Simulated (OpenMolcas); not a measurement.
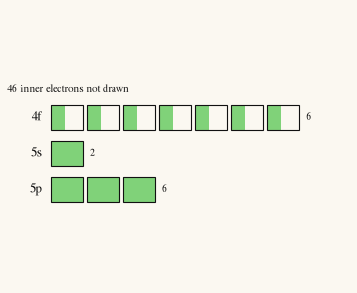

Figure 1. The outer shells of the leading configuration of the lowest level: a box for each of the 2l + 1 orbitals, shaded by the share of the shell that is filled, with the electron count at the right.

**Eu³⁺: multiconfigurational calculation (part 1 of 2)**

- system: Eu³⁺, among 6 point charges of −1.5 e at 2.62 Å, trigonal prism (D3h), axial distortion 0.99, whose field is part of the energies.
- method: state-averaged CASSCF, active space 6 electrons in the shell 4f, basis ANO-RCC-VDZP, DKH2 scalar Hamiltonian, spin-orbit coupling by RASSI with atomic mean-field integrals (OpenMolcas)

### Results in brief

```tsv
quantity	value
outcome	converged
energy of the lowest spin-free term	−10838.98413 hartree
energy of the lowest spin-orbit level	−10839.00091 hartree
largest spread among components of a term	0.2 cm⁻¹
hardware	1 CPU thread, shared host
wall time	1.7 min
```

### Notes

Without dynamic correlation the splittings between terms come out too large, often by 20 to 50 %. To bear in mind: high states of lower spin left out of the spin-orbit mixing; point charges have no covalency; spin-free states above about 45,000 cm⁻¹ are left out of the spin-orbit step.

### The input
```
&GATEWAY
Coord
1

Eu 0.0 0.0 0.0
Basis=ANO-RCC-VDZP
Group=NoSym
NoMove
AngMom=0.0 0.0 0.0
AMFI
XField
6 Angstrom 0
1.965563 0.000000 1.732328 -1.500000
-0.982782 1.702228 1.732328 -1.500000
-0.982782 -1.702228 1.732328 -1.500000
1.965563 0.000000 -1.732328 -1.500000
-0.982782 1.702228 -1.732328 -1.500000
-0.982782 -1.702228 -1.732328 -1.500000
&SEWARD
&RASSCF
FileOrb=start.orb
Symmetry=1
Spin=7
nActEl=6 0 0
Inactive=27
Ras2=7
CIRoot=7 7 1
SDav=7
CIMx=300
Iter=120 100
PrWF=0.3
OrbListing=Nothing
MaxOrb=0
>>> COPY $Project.JobIph JOB001
&RASSCF
FileOrb=start.orb
Symmetry=1
Spin=5
nActEl=6 0 0
Inactive=27
Ras2=7
CIRoot=140 140 1
SDav=140
CIMx=300
Iter=120 100
PrWF=0.3
OrbListing=Nothing
MaxOrb=0
CIOnly
>>> COPY $Project.JobIph JOB002
&RASSCF
FileOrb=start.orb
Symmetry=1
Spin=3
nActEl=6 0 0
Inactive=27
Ras2=7
CIRoot=162 162 1
SDav=588
CIMx=300
Iter=120 100
PrWF=0.3
OrbListing=Nothing
MaxOrb=0
CIOnly
>>> COPY $Project.JobIph JOB003
&RASSI
NrOfJobIphs=2 7 77
1 2 3 4 5 6 7
1 2 3 4 5 6 7 8 9 10 11 12 13 14 15 16 17 18 19 20 21 22 23 24 25 26 27
28 29 30 31 32 33 34 35 36 37 38 39 40 41 42 43 44 45 46 47 48 49 50 51
52 53 54 55 56 57 58 59 60 61 62 63 64 65 66 67 68 69 70 71 72 73 74 75
76 77
IphNames
JOB001
JOB002
EJob
SpinOrbit
DIPRint=1.0
SOCoupling=1000.0
Subsets=2
Property=9
'ANGMOM' 1 'ANGMOM' 2 'ANGMOM' 3 'MLTPL  1' 1 'MLTPL  1' 2 'MLTPL  1' 3
'AMFI' 1 'AMFI' 2 'AMFI' 3
SOProperty=3
'ANGMOM' 1 'ANGMOM' 2 'ANGMOM' 3
```

The file start.orb holds starting orbitals from an earlier step. A driver script formed the levels outside the program, from RASSI's spin-orbit matrix and the active-space energies, averaged over the components of each term or state.

Command:
```bash
OMP_NUM_THREADS=1 MOLCAS_MEM=2252 MOLCAS_PROJECT=a pymolcas a.inp > a.log  # once for each step of the input, in one work folder
```

### The program's output (extracts)
```
--- SEWARD ---
Basis set label: EU.ANO-RCC...7S6P4D2F1G.

      Electronic valence basis set:
      ------------------
      Associated Effective Charge  63.000000 au
      Associated Actual Charge     63.000000 au
      Nuclear Model: Point charge

      Shell  nPrim  nBasis  Cartesian Spherical Contaminant
         s      25       7        X
         p      22       6        X
         d      15       4                 X
         f      11       2                 X
         g       4       1                 X
                  Relativistic Douglas-Kroll-Hess integrals:
                    - DKH order of Hamiltonian: 2
                    - DKH order of Properties : 0
                  Atomic mean-field integrals
--- RASSCF ---
Wave function specifications:
      -----------------------------

      Number of closed shell electrons          54
      Number of electrons in active shells       6
      Max number of holes in RAS1 space          0
      Max nr of electrons in RAS3 space          0
      Number of inactive orbitals               27
      Number of active orbitals                  7
      Number of secondary orbitals              34
      Spin quantum number                      3.0
      State symmetry                             1
Orbital specifications:
      -----------------------

      Symmetry species                           1
                                                 a
      Frozen orbitals                            0
      Inactive orbitals                         27
      Active orbitals                            7
      RAS1 orbitals                              0
      RAS2 orbitals                              7
      RAS3 orbitals                              0
      Secondary orbitals                        34
      Deleted orbitals                           0
      Number of basis functions                 68
      Number of CSFs                             7
      Number of root(s) required                 7
      Iter CI   SX   CI       RASSCF       Energy    max ROT     max BLB   max BLB  Level Ln srch  Step   QN
          iter iter root      energy       change     param      element    value   shift minimum  type update
 Nr of preliminary CI iterations:   1
      Total energies have been shifted. Add               -10000.00 au
        1   1    8    0  -838.82089529    0.00E+00  -9.44E-02   27  42 1 -3.07E-01*  0.00   0.00    SX    NO
        2   1    8    0  -838.92988436   -1.09E-01* -6.70E-02   21  50 1 -1.49E-01*  0.43   0.00    SX    NO
        3   1    8    0  -838.96711623   -3.72E-02* -3.86E-02   17  41 1  9.31E-02*  0.16   0.00    SX    NO
        4   1    8    0  -838.97493812   -7.82E-03* -2.74E-02   17  41 1 -5.58E-02*  0.33   0.00    SX    NO
        5   1    8    0  -838.97960391   -4.67E-03* -1.03E-02   17  41 1  3.88E-02*  0.21   0.61    QN   YES
        6   1    6    0  -838.98283364   -3.23E-03* -3.95E-04   17  41 1  1.83E-03*  0.25   1.03    QN   YES
        7   1    6    0  -838.98283663   -2.99E-06* -2.27E-04   26  43 1 -2.45E-04*  0.25   1.04    QN   YES
        8   1    6    0  -838.98283673   -9.29E-08* -8.46E-05   26  43 1 -9.19E-05   0.25   0.96    QN   YES
        9   1    5    0  -838.98283675   -1.97E-08* -8.83E-06   21  50 1 -2.30E-05   0.25   1.14    QN   YES
       10   1    4    0  -838.98283675   -8.22E-10  -3.81E-06   27  39 1 -2.22E-06   0.25   0.96    QN   YES
      Convergence after 10 iterations
       11   1    4    0  -838.98283675   -2.55E-11  -3.81E-06   17  41 1  8.13E-07   0.25   0.96    QN   YES
      Natural orbitals and occupation numbers for root  1
      sym 1:   1.000000  -0.000000   1.000000   1.000000   1.000000   1.000000   1.000000
      Natural orbitals and occupation numbers for root  2
      sym 1:   1.000000   1.000000   1.000000   1.000000   0.000000   1.000000   1.000000
      Natural orbitals and occupation numbers for root  3
      sym 1:   1.000000   1.000000  -0.000000   1.000000   1.000000   1.000000   1.000000
::    RASSCF root number  1 Total energy: -10838.98413465
::    RASSCF root number  2 Total energy: -10838.98405608
::    RASSCF root number  3 Total energy: -10838.98405608
::    RASSCF root number  4 Total energy: -10838.98329433
::    RASSCF root number  5 Total energy: -10838.98329433
::    RASSCF root number  6 Total energy: -10838.98053778
::    RASSCF root number  7 Total energy: -10838.98048399
--- RASSCF ---
Wave function specifications:
      -----------------------------

      Number of closed shell electrons          54
      Number of electrons in active shells       6
      Max number of holes in RAS1 space          0
      Max nr of electrons in RAS3 space          0
      Number of inactive orbitals               27
      Number of active orbitals                  7
      Number of secondary orbitals              34
      Spin quantum number                      2.0
      State symmetry                             1
Orbital specifications:
      -----------------------

      Symmetry species                           1
                                                 a
      Frozen orbitals                            0
      Inactive orbitals                         27
      Active orbitals                            7
      RAS1 orbitals                              0
      RAS2 orbitals                              7
      RAS3 orbitals                              0
      Secondary orbitals                        34
      Deleted orbitals                           0
      Number of basis functions                 68
      Number of CSFs                           140
      Number of root(s) required               140
      Iter CI   SX   CI       RASSCF       Energy    max ROT     max BLB   max BLB  Level Ln srch  Step   QN
          iter iter root      energy       change     param      element    value   shift minimum  type update
 Nr of preliminary CI iterations:   1
        1   1    0    0-10838.75946569    0.00E+00   0.00E+00   28  53 1 -1.74E-02*  0.00   0.00    SX    NO
      Natural orbitals and occupation numbers for root  1
      sym 1:   0.954467   0.820721   0.810564   0.819716   0.820721   0.954095   0.819716
      Natural orbitals and occupation numbers for root  2
      sym 1:   0.925476   0.884045   0.790371   0.820137   0.763358   0.906644   0.909968
      Natural orbitals and occupation numbers for root  3
      sym 1:   0.910547   0.925100   0.790374   0.763581   0.819712   0.884031   0.906655
::    RASSCF root number  1 Total energy: -10838.87270193
::    RASSCF root number  2 Total energy: -10838.87235240
::    RASSCF root number  3 Total energy: -10838.87235240
::    RASSCF root number  4 Total energy: -10838.87184516
::    RASSCF root number  5 Total energy: -10838.87184516
::    RASSCF root number  6 Total energy: -10838.85705934
::    RASSCF root number  7 Total energy: -10838.85705934
::    RASSCF root number  8 Total energy: -10838.85649476
::    RASSCF root number  9 Total energy: -10838.85645361
::    RASSCF root number 10 Total energy: -10838.85645361
::    RASSCF root number 11 Total energy: -10838.85636768
::    RASSCF root number 12 Total energy: -10838.85636768
::    RASSCF root number 13 Total energy: -10838.85634007
::    RASSCF root number 14 Total energy: -10838.85634007
::    RASSCF root number 15 Total energy: -10838.85619169
::    RASSCF root number 16 Total energy: -10838.85617628
::    RASSCF root number 17 Total energy: -10838.85603730
::    RASSCF root number 18 Total energy: -10838.85603725
::    RASSCF root number 19 Total energy: -10838.85603443
::    RASSCF root number 20 Total energy: -10838.85603443
::    RASSCF root number 21 Total energy: -10838.85595824
::    RASSCF root number 22 Total energy: -10838.85595824
::    RASSCF root number 23 Total energy: -10838.85102367
::    RASSCF root number 24 Total energy: -10838.85100040
::    RASSCF root number 25 Total energy: -10838.85100040
::    RASSCF root number 26 Total energy: -10838.85088198
::    RASSCF root number 27 Total energy: -10838.85088198
::    RASSCF root number 28 Total energy: -10838.85049477
::    RASSCF root number 29 Total energy: -10838.85048579
::    RASSCF root number 30 Total energy: -10838.84938295
--- RASSCF ---
Wave function specifications:
      -----------------------------

      Number of closed shell electrons          54
      Number of electrons in active shells       6
      Max number of holes in RAS1 space          0
      Max nr of electrons in RAS3 space          0
      Number of inactive orbitals               27
      Number of active orbitals                  7
      Number of secondary orbitals              34
      Spin quantum number                      1.0
      State symmetry                             1
Orbital specifications:
      -----------------------

      Symmetry species                           1
                                                 a
      Frozen orbitals                            0
      Inactive orbitals                         27
      Active orbitals                            7
      RAS1 orbitals                              0
      RAS2 orbitals                              7
      RAS3 orbitals                              0
      Secondary orbitals                        34
      Deleted orbitals                           0
      Number of basis functions                 68
      Number of CSFs                           588
      Number of root(s) required               162
      Iter CI   SX   CI       RASSCF       Energy    max ROT     max BLB   max BLB  Level Ln srch  Step   QN
          iter iter root      energy       change     param      element    value   shift minimum  type update
 Nr of preliminary CI iterations:   1
        1   1    0    0-10838.75194456    0.00E+00   0.00E+00   28  53 1 -1.97E-02*  0.00   0.00    SX    NO
      Natural orbitals and occupation numbers for root  1
      sym 1:   0.870305   0.866238   0.845183   0.851249   0.854587   0.853154   0.859284
      Natural orbitals and occupation numbers for root  2
      sym 1:   0.870391   0.853146   0.851256   0.854687   0.845145   0.859286   0.866090
      Natural orbitals and occupation numbers for root  3
      sym 1:   0.879658   0.855171   0.842413   0.845799   0.845799   0.875990   0.855171
::    RASSCF root number  1 Total energy: -10838.77880642
::    RASSCF root number  2 Total energy: -10838.77880642
::    RASSCF root number  3 Total energy: -10838.77880103
::    RASSCF root number  4 Total energy: -10838.77464346
::    RASSCF root number  5 Total energy: -10838.77464346
::    RASSCF root number  6 Total energy: -10838.77434518
::    RASSCF root number  7 Total energy: -10838.77434518
::    RASSCF root number  8 Total energy: -10838.77407690
::    RASSCF root number  9 Total energy: -10838.77407690
::    RASSCF root number 10 Total energy: -10838.77381195
::    RASSCF root number 11 Total energy: -10838.77381195
::    RASSCF root number 12 Total energy: -10838.77354785
::    RASSCF root number 13 Total energy: -10838.77354785
::    RASSCF root number 14 Total energy: -10838.77328989
::    RASSCF root number 15 Total energy: -10838.77328963
::    RASSCF root number 16 Total energy: -10838.77304666
::    RASSCF root number 17 Total energy: -10838.77304666
::    RASSCF root number 18 Total energy: -10838.77282953
::    RASSCF root number 19 Total energy: -10838.77282953
::    RASSCF root number 20 Total energy: -10838.77266012
::    RASSCF root number 21 Total energy: -10838.77263676
::    RASSCF root number 22 Total energy: -10838.77251312
::    RASSCF root number 23 Total energy: -10838.77251312
::    RASSCF root number 24 Total energy: -10838.77243034
::    RASSCF root number 25 Total energy: -10838.77243034
::    RASSCF root number 26 Total energy: -10838.77240242
::    RASSCF root number 27 Total energy: -10838.76942611
::    RASSCF root number 28 Total energy: -10838.76942611
::    RASSCF root number 29 Total energy: -10838.76904611
::    RASSCF root number 30 Total energy: -10838.76904611
```

(Continued in part 2.)
